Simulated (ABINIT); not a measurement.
# BeTe (F-43m): G0W0 with and without spin-orbit coupling

Wanted: the effect of spin-orbit coupling on the quasiparticle gap of BeTe (F-43m).

Calculated with ABINIT 10.8.3; PBE and many-body steps on it, plane waves.

**What was measured.**

- Gap 2.7 eV: absolute (indirect, Gamma to X) gap; bulk crystal (quoted from earlier experiment) (quoted in “The band structure of BeTe - a combined experimental and theoretical study”, 1997, arxiv:cond-mat/9712266).

- Gap 2.8 eV: absolute (indirect, Gamma to X) gap, second literature value; film (quoted from earlier experiment) (quoted in “The band structure of BeTe - a combined experimental and theoretical study”, 1997, arxiv:cond-mat/9712266).

Report form: the programs' logs are mostly left out.

## (1) Starting point

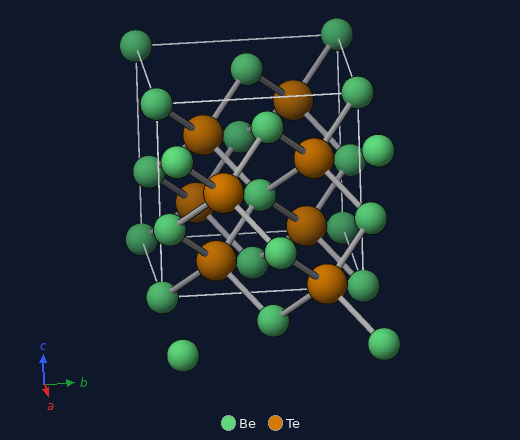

Start, viewed slightly off an axis; beryllium green, tellurium orange. 2×1×1 cells are drawn. This picture shows the conventional cell, with its axes. Bonds to atoms that aren't drawn are left out. Some periodic images of atoms are drawn too.

Structure file:

```cif
data_structure
_symmetry_space_group_name_H-M 'F-43m'
_symmetry_Int_Tables_number 216
_cell_length_a 5.6629
_cell_length_b 5.6629
_cell_length_c 5.6629
_cell_angle_alpha 90.000
_cell_angle_beta 90.000
_cell_angle_gamma 90.000
_cell_volume 181.60
loop_
_atom_site_label
_atom_site_type_symbol
_atom_site_symmetry_multiplicity
_atom_site_Wyckoff_symbol
_atom_site_fract_x
_atom_site_fract_y
_atom_site_fract_z
_atom_site_occupancy
Be1 Be 4 a 0.00000 0.00000 0.00000 1
Te1 Te 4 c 0.25000 0.25000 0.25000 1
```

The cell and positions are those that the Materials Project relaxed with its own functionals (PBE, PBE+U or r2SCAN), kept fixed. Spin-orbit coupling is left out unless a step names it.

## (2) Empty states on the mesh, 4×4×4 mesh, 112 bands

This step: ABINIT 10.8.3; DFT, PBE, plane waves, norm-conserving pseudopotentials.

The sums over transitions need many empty states on a uniform mesh; this step solves for them.

File run.abi:

```
acell 3*1.0 Angstrom
rprim 
  -0.000000000000 2.831458787600 2.831458787600
  2.831458787600 0.000000000000 2.831458787600
  2.831458787600 2.831458787600 0.000000000000
ntypat 2
znucl 4 52
natom 2
typat 1 2
xred 
  0.000000000000 0.000000000000 0.000000000000
  0.750000000000 0.750000000000 0.750000000000
pp_dirpath "pseudos"
pseudos "Be.upf, Te.upf"
ecut 49
ngkpt 4 4 4
nshiftk 1
shiftk 0 0 0
kptopt 1
chksymbreak 0
iscf -2
irdden 1
istwfk *1
nband 112
nbdbuf 10
tolwfr 1e-09
nstep 60
prtvol 0
indata_prefix "in"
outdata_prefix "out"
tmpdata_prefix "tmp"
```

Command:

```bash
$ OMP_NUM_THREADS=1 mpirun -n 8 abinit run.abi > log
```

The job ended after 36 s (8 MPI ranks of Arm Neoverse N1, shared host; peak memory 0.63 GiB; 4.7 min of CPU time).

This step gave:

- gap: 2.027 eV
- k of the valence top: 0, 0, 0
- k of the conduction bottom: 0.5, 0.5, 0
- least direct gap: 3.644 eV
- k points computed: 8
- lowest point of the top converged band, above the valence top: 76.7690 eV

On this mesh the gap is 2.027 eV.

The density comes from a self-consistent run that is not shown.

## (3) Screening, 4×4×4 mesh, 102 bands, screening to 149.7 eV

The RPA dielectric matrix is built and inverted for each q.

This step: RPA screening on PBE, plane waves, norm-conserving pseudopotentials.

Changes to run.abi since step 2:

```diff
@@ -20,10 +20,11 @@
 chksymbreak 0
-iscf -2
-irdden 1
 istwfk *1
-nband 112
-nbdbuf 10
-tolwfr 1e-09
-nstep 60
-prtvol 0
+occopt 1
+irdwfk 1
+optdriver 3
+nband 102
+ecuteps 5.5
+inclvkb 0
+awtr 1
+symchi 1
 indata_prefix "in"
```

Elapsed: 47 s, on 8 MPI ranks; peak memory 1.5 GiB.

This step gave:

```yaml
eps_infinity_with_local_fields_on_this_mesh_along_the_program_s_q_direction: 9.375
the_same_without_local_fields: 10.80
plasma_frequency: 29.16 eV
plane_waves_in_the_screening_matrix: 169
```

Local fields lower ε∞ by 13 %. On a Γ-centred mesh this coarse the value itself is usually too large, while a short band sum pulls it down.

## (4) Scalar-relativistic

The self-energy is evaluated for the states that the input lists, and the levels follow from it, in one-shot runs by the linearised quasiparticle equation.

This step: G0W0 on PBE, plane waves, norm-conserving pseudopotentials.

Changes to run.abi since step 3:

```diff
@@ -23,8 +23,17 @@
 irdwfk 1
-optdriver 3
+optdriver 4
 nband 102
+gwcalctyp 0
+ecutsigx 49
+symsigma 1
+nkptgw 2
+kptgw 
+  0.0000000000 0.0000000000 0.0000000000
+  0.5000000000 0.5000000000 0.0000000000
+bdgw 
+  12 17
+  13 16
 ecuteps 5.5
-inclvkb 0
-awtr 1
-symchi 1
+irdscr 1
+ppmodel 1
 indata_prefix "in"
```

Elapsed: 9 s, on 8 MPI ranks; peak memory 1.4 GiB.

This step gave:

```
G0W0 gap on the points computed              : 2.755 eV
starting gap on the mesh                     : 2.027 eV
k of the valence top                         : 0, 0, 0
k of the conduction bottom                   : 0.5, 0.5, 0
Z at the valence top                         : 0.806
Z at the conduction bottom                   : 0.819
least direct G0W0 gap on the computed points : 4.64 eV
```

The gap on the mesh goes from 2.03 eV to 2.75 eV, a correction of +0.73 eV.

## (5) Empty states on the mesh, 4×4×4 mesh, 224 bands

This step: DFT, PBE with spin-orbit coupling, plane waves, norm-conserving pseudopotentials.

Changes to run.abi since step 4:

```diff
@@ -15,2 +15,3 @@
 ecut 49
+nspinor 2
 ngkpt 4 4 4
@@ -20,20 +21,10 @@
 chksymbreak 0
+iscf -2
+irdden 1
 istwfk *1
-occopt 1
-irdwfk 1
-optdriver 4
-nband 102
-gwcalctyp 0
-ecutsigx 49
-symsigma 1
-nkptgw 2
-kptgw 
-  0.0000000000 0.0000000000 0.0000000000
-  0.5000000000 0.5000000000 0.0000000000
-bdgw 
-  12 17
-  13 16
-ecuteps 5.5
-irdscr 1
-ppmodel 1
+nband 224
+nbdbuf 20
+tolwfr 1e-09
+nstep 60
+prtvol 0
 indata_prefix "in"
```

Run time: 4 min. Hardware: 8 MPI ranks; peak memory 0.88 GiB; 31 min of CPU time.

Numbers from this step:

```yaml
gap: 1.735 eV
k_of_the_valence_top: 0, 0, 0
k_of_the_conduction_bottom: 0.5, 0.5, 0
least_direct_gap: 3.319 eV
k_points_computed: 8
lowest_point_of_the_top_converged_band_above_the_valence_top: 79.3440 eV
```

On this mesh the gap is 1.735 eV.

The density comes from a self-consistent run that is not shown, made with spin-orbit coupling and fully relativistic files.

## (6) Screening, 4×4×4 mesh, 204 bands, screening to 149.7 eV

This step: RPA screening on PBE with spin-orbit coupling, plane waves, norm-conserving pseudopotentials.

Changes to run.abi since step 5:

```diff
@@ -21,10 +21,11 @@
 chksymbreak 0
-iscf -2
-irdden 1
 istwfk *1
-nband 224
-nbdbuf 20
-tolwfr 1e-09
-nstep 60
-prtvol 0
+occopt 1
+irdwfk 1
+optdriver 3
+nband 204
+ecuteps 5.5
+inclvkb 0
+awtr 1
+symchi 1
 indata_prefix "in"
```

Elapsed: 8.2 min, on 8 MPI ranks; peak memory 4.3 GiB; 63 min of CPU time.

This step gave:

```
ε∞ with local fields, on this mesh, along the program's q direction : 9.448
the same without local fields                                       : 10.85
plasma frequency                                                    : 29.16 eV
plane waves in the screening matrix                                 : 169
```

## (7) With spin-orbit coupling

This step: G0W0 on PBE with spin-orbit coupling, plane waves, norm-conserving pseudopotentials.

Changes to run.abi since step 6:

```diff
@@ -24,8 +24,17 @@
 irdwfk 1
-optdriver 3
+optdriver 4
 nband 204
+gwcalctyp 0
+ecutsigx 49
+symsigma 0
+nkptgw 2
+kptgw 
+  0.0000000000 0.0000000000 0.0000000000
+  0.5000000000 0.5000000000 0.0000000000
+bdgw 
+  25 34
+  25 32
 ecuteps 5.5
-inclvkb 0
-awtr 1
-symchi 1
+irdscr 1
+ppmodel 1
 indata_prefix "in"
```

Run time: 4.8 min. Hardware: 8 MPI ranks; peak memory 2.9 GiB.

Numbers from this step:

| Item | Value |
| --- | --- |
| G0W0 gap on the points computed | 2.458 eV |
| starting gap on the mesh | 1.735 eV |
| k of the valence top | 0, 0, 0 |
| k of the conduction bottom | 0.5, 0.5, 0 |
| Z at the valence top | 0.806 |
| Z at the conduction bottom | 0.817 |
| least direct G0W0 gap on the computed points | 4.306 eV |

Against G0W0 in ABINIT (4×4×4 mesh, 102 bands, screening to 149.7 eV, Godby-Needs plasmon pole), the gap moves by −0.297 eV.

## (8) The runs together

Times are wall times on 8 MPI ranks of Arm Neoverse N1, shared host, good to a factor of about two. A run's time includes the screening step that it read.

```
                     run   mesh  bands  screening cutoff (eV)  DFT gap (eV)  gap on the mesh (eV)  direct (eV)  ε∞ used    time
     scalar-relativistic  4×4×4    102                  149.7         2.027                 2.755        4.640     9.37    56 s
with spin-orbit coupling  4×4×4    204                  149.7         1.735                 2.458        4.306     9.45  13 min
```

## (9) Outcome

```
scalar-relativistic      : 2.755 eV
with spin-orbit coupling : 2.458 eV
known limits             : not at the basis limit; screening head approximate; no spin-orbit coupling in some runs; coarse k mesh
```

In words: With spin-orbit coupling: −0.297 eV against scalar-relativistic, −0.293 eV of it in the start. Against experiment, by with spin-orbit coupling: the gap of 2.46 eV lies −0.24 eV from the measured 2.7 eV (indirect, quoted 1997); the gap of 2.46 eV lies −0.34 eV from the measured 2.8 eV (indirect, quoted 1997). These are gaps on the mesh, at modest bands and cutoff. The calculation has static nuclei and no excitons; a measured gap holds zero-point and thermal motion, which mostly lowers it. Bands and cutoff are finite, so the gap is not at the basis limit. The miss can reach some tenths of an eV and take either sign; the mesh is an error of its own. In the G0W0 runs levels were corrected at 2 k points alone, so a gap called «on the mesh» is the least over those, and an edge elsewhere would be missed. The 4×4×4 mesh is coarse for this cell, which bears on the long-range parts of exchange and screening. The long-wavelength limit of the screening leaves out the non-local commutator, which shifts ε∞.

[Paths, hosts, dates, memory and timing lines, banners, echoed tables and standing remarks are left out of the program output.]

[Logs are printed without paths, hosts, clocks, repeated set-up lines and the standing remarks that a program may print on its own settings, such as how far it seeks lower states.]

[Runs of the session that timed out or met a known fault of the program may be left out.]

[Hosts, paths, dates, database ids (printed as entryN), source tags and the programs' standing remarks are cut or masked in the printed files.]

[G0W0 gaps are taken among the corrected bands and points alone; a level outside them can change the order at an edge.]

[Where the unnamed code stands beside ABINIT at settings called matched, ABINIT's density can come from a denser mesh and the files from another edition; pairs whose starting gaps differed by over 0.03 eV were left out, so agreement reads better than it is.]
